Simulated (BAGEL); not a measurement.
**C2H6O (dimethyl ether): HF/cc-pVDZ (density fitting with cc-pvqz-jkfit)**

Aim: the energy change on altering one bond length of C2H6O (dimethyl ether) at HF/cc-pVDZ (density fitting with cc-pvqz-jkfit), from 2 runs. 

The calculation is run with BAGEL 1.2.2.

**What was measured.**

NIST CCCBDB quotes, for the gas: dipole moment 1.3 D.

The results are compared with them further down.

### Step 1. The structure to begin with

The species is C2H6O (9 atoms), meant as a singlet with charge 0. SMILES: `COC`. The coordinates come from a PBE0-D4/def2-TZVP relaxation.

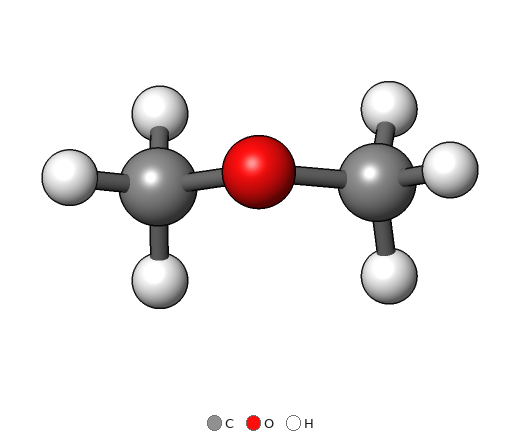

The structure, seen from a chosen angle (carbon grey, oxygen red, hydrogen white).

### Step 2. A single-point energy at HF/cc-pVDZ (density fitting with cc-pvqz-jkfit)

The input, input.json:

```json
{ "bagel" : [

{
  "title" : "molecule",
  "basis" : "cc-pvdz.json",
  "df_basis" : "cc-pvqz-jkfit",
  "angstrom" : true,
  "geometry" : [
    { "atom" : "C", "xyz" : [   -0.413190,    0.872670,   -0.645330 ] },
    { "atom" : "O", "xyz" : [    0.563380,   -0.127830,   -0.595980 ] },
    { "atom" : "C", "xyz" : [    0.479050,   -0.887610,    0.575660 ] },
    { "atom" : "H", "xyz" : [   -1.427650,    0.449000,   -0.618190 ] },
    { "atom" : "H", "xyz" : [   -0.283130,    1.417120,   -1.580990 ] },
    { "atom" : "H", "xyz" : [   -0.312930,    1.577090,    0.193180 ] },
    { "atom" : "H", "xyz" : [   -0.493490,   -1.394000,    0.659910 ] },
    { "atom" : "H", "xyz" : [    1.266920,   -1.640470,    0.540090 ] },
    { "atom" : "H", "xyz" : [    0.621040,   -0.265980,    1.471640 ] }
  ]
},
{ "title" : "hf" },
{ "title" : "print", "file" : "orbitals.molden", "orbitals" : true }

]}
```

The basis set cc-pVDZ is read from a file made from the Basis Set Exchange's data (not shown).

The run is started by

```sh
$ BAGEL_NUM_THREADS=1 BAGEL input.json > input.out
```

The program printed:

```text
* using 1 threads per process

  ===============================================================
  ===============================================================

  *** Geometry ***

  { "atom" : "C", "xyz" : [     -0.780816,      1.649107,     -1.219497 ] },
  { "atom" : "O", "xyz" : [      1.064634,     -0.241564,     -1.126239 ] },
  { "atom" : "C", "xyz" : [      0.905273,     -1.677340,      1.087840 ] },
  { "atom" : "H", "xyz" : [     -2.697868,      0.848487,     -1.168210 ] },
  { "atom" : "H", "xyz" : [     -0.535038,      2.677969,     -2.987638 ] },
  { "atom" : "H", "xyz" : [     -0.591352,      2.980268,      0.365057 ] },
  { "atom" : "H", "xyz" : [     -0.932561,     -2.634278,      1.247049 ] },
  { "atom" : "H", "xyz" : [      2.394132,     -3.100039,      1.020622 ] },
  { "atom" : "H", "xyz" : [      1.173596,     -0.502629,      2.780997 ] },

  Number of auxiliary basis functions:      624

  Since a DF basis is specified, we compute 2- and 3-index integrals:
    o Being stored without compression. Storage requirement is 0.026 GB

  Number of basis functions:       72
  Number of electrons      :       26

    * METHOD: MOLECULE                             0.37

  *** RHF ***

  === Nuclear Repulsion ===
    84.3554966651

      * DIIS with orbital gradients will be used.

  === RHF iteration (cc-pvdz.json) ===
      0       -153.95269849          0.01471413           0.05
      1       -154.05020383          0.00802615           0.05
      2       -154.07442777          0.00171992           0.04
      3       -154.07609627          0.00048093           0.05
      4       -154.07618259          0.00007037           0.05
      5       -154.07618514          0.00001440           0.04
      6       -154.07618530          0.00000377           0.05
      7       -154.07618532          0.00000106           0.05
      8       -154.07618532          0.00000038           0.04
      9       -154.07618532          0.00000014           0.05
     10       -154.07618532          0.00000005           0.05
     11       -154.07618532          0.00000001           0.04
     12       -154.07618532          0.00000000           0.05
    * SCF iteration converged.

    * Permanent dipole moment:
           (    0.381813,    -0.086631,    -0.403895) a.u.

    * METHOD: HF                                   0.71

    * METHOD: PRINT                                0.01

  ===============================================================
```

Run time: 1.2 s. Hardware: 1 thread of Arm Neoverse V1, shared host; peak memory 0.1 GiB.

### Step 3. The distorted shape at the same level

The input, hf.json:

```json
{ "bagel" : [

{
  "title" : "molecule",
  "basis" : "cc-pvdz.json",
  "df_basis" : "cc-pvqz-jkfit",
  "angstrom" : "true",
  "geometry" : [
    { "atom" : "C", "xyz" : [      -0.493400,       0.309118,      -1.316157 ] },
    { "atom" : "O", "xyz" : [       0.483170,      -0.691382,      -1.266807 ] },
    { "atom" : "C", "xyz" : [       0.398840,      -1.451162,      -0.095167 ] },
    { "atom" : "H", "xyz" : [      -1.507860,      -0.114552,      -1.289017 ] },
    { "atom" : "H", "xyz" : [      -0.363340,       0.853568,      -2.251817 ] },
    { "atom" : "H", "xyz" : [      -0.312930,       1.577090,       0.193180 ] },
    { "atom" : "H", "xyz" : [      -0.573700,      -1.957552,      -0.010917 ] },
    { "atom" : "H", "xyz" : [       1.186710,      -2.204022,      -0.130737 ] },
    { "atom" : "H", "xyz" : [       0.540830,      -0.829532,       0.800813 ] }
  ]
},

{ "title" : "hf" },

{ "title" : "print", "file" : "orbitals.molden", "orbitals" : "true" }

]}
```

The basis set cc-pVDZ is read from a file made from the Basis Set Exchange's data (not shown).

The run is started by

```sh
$ BAGEL_NUM_THREADS=1 BAGEL hf.json > hf.out
```

The program printed:

```text
* using 1 threads per process

  ===============================================================
  ===============================================================

  *** Geometry ***

  { "atom" : "C", "xyz" : [     -0.932391,      0.584148,     -2.487176 ] },
  { "atom" : "O", "xyz" : [      0.913059,     -1.306523,     -2.393918 ] },
  { "atom" : "C", "xyz" : [      0.753698,     -2.742299,     -0.179840 ] },
  { "atom" : "H", "xyz" : [     -2.849442,     -0.216472,     -2.435889 ] },
  { "atom" : "H", "xyz" : [     -0.686613,      1.613010,     -4.255317 ] },
  { "atom" : "H", "xyz" : [     -0.591352,      2.980268,      0.365057 ] },
  { "atom" : "H", "xyz" : [     -1.084136,     -3.699237,     -0.020630 ] },
  { "atom" : "H", "xyz" : [      2.242557,     -4.164998,     -0.247057 ] },
  { "atom" : "H", "xyz" : [      1.022021,     -1.567588,      1.513317 ] },

  Number of auxiliary basis functions:      624

  Since a DF basis is specified, we compute 2- and 3-index integrals:
    o Being stored without compression. Storage requirement is 0.026 GB

  Number of basis functions:       72
  Number of electrons      :       26

    * METHOD: MOLECULE                             0.37

  *** RHF ***

  === Nuclear Repulsion ===
    82.0994498940

      * DIIS with orbital gradients will be used.

  === RHF iteration (cc-pvdz.json) ===
      0       -153.80937519          0.01449869           0.05
      1       -153.90228789          0.00940083           0.04
      2       -153.93826696          0.00179415           0.04
      3       -153.94049679          0.00052064           0.04
      4       -153.94066159          0.00017062           0.04
      5       -153.94068692          0.00005475           0.04
      6       -153.94069042          0.00002269           0.04
      7       -153.94069089          0.00000528           0.04
      8       -153.94069091          0.00000164           0.04
      9       -153.94069091          0.00000081           0.04
     10       -153.94069092          0.00000025           0.04
     11       -153.94069092          0.00000008           0.04
     12       -153.94069092          0.00000003           0.04
     13       -153.94069092          0.00000001           0.04
     14       -153.94069092          0.00000000           0.04
    * SCF iteration converged.

    * Permanent dipole moment:
           (    0.396871,     0.526829,     0.089784) a.u.

    * METHOD: HF                                   0.78

    * METHOD: PRINT                                0.01

  ===============================================================
```

Wall time 1.3 s (1 thread of Arm Neoverse V1, shared host); peak memory 0.1 GiB.

### Step 4. Summary of results

Level: HF/cc-pVDZ (density fitting with cc-pvqz-jkfit).

| quantity | value |
| --- | --- |
| first shape: total energy | -154.07619 Eh |
| first shape: dipole moment | 1.43 D |
| first shape: HOMO energy | -11.37 eV |
| first shape: LUMO energy | 5.01 eV |
| first shape: HOMO–LUMO gap | 16.39 eV |
| distorted shape: total energy | -153.94069 Eh |
| distorted shape: dipole moment | 1.69 D |
| distorted shape: HOMO energy | -9.70 eV |
| distorted shape: LUMO energy | 2.36 eV |
| distorted shape: HOMO–LUMO gap | 12.07 eV |
| energy change with the C1–H6 bond stretched from 1.100 to 1.980 Å | 3.687 eV |

With the C1–H6 bond stretched from 1.100 to 1.980 Å the energy rises by 3.69 eV (85 kcal/mol). The first shape isn't relaxed at this level, so the change isn't measured from a minimum. A restricted reference can't describe the breaking bond well at this length. The measured dipole moment is 1.30 D (NIST CCCBDB); the computed value is 0.13 D (10 %) too high.
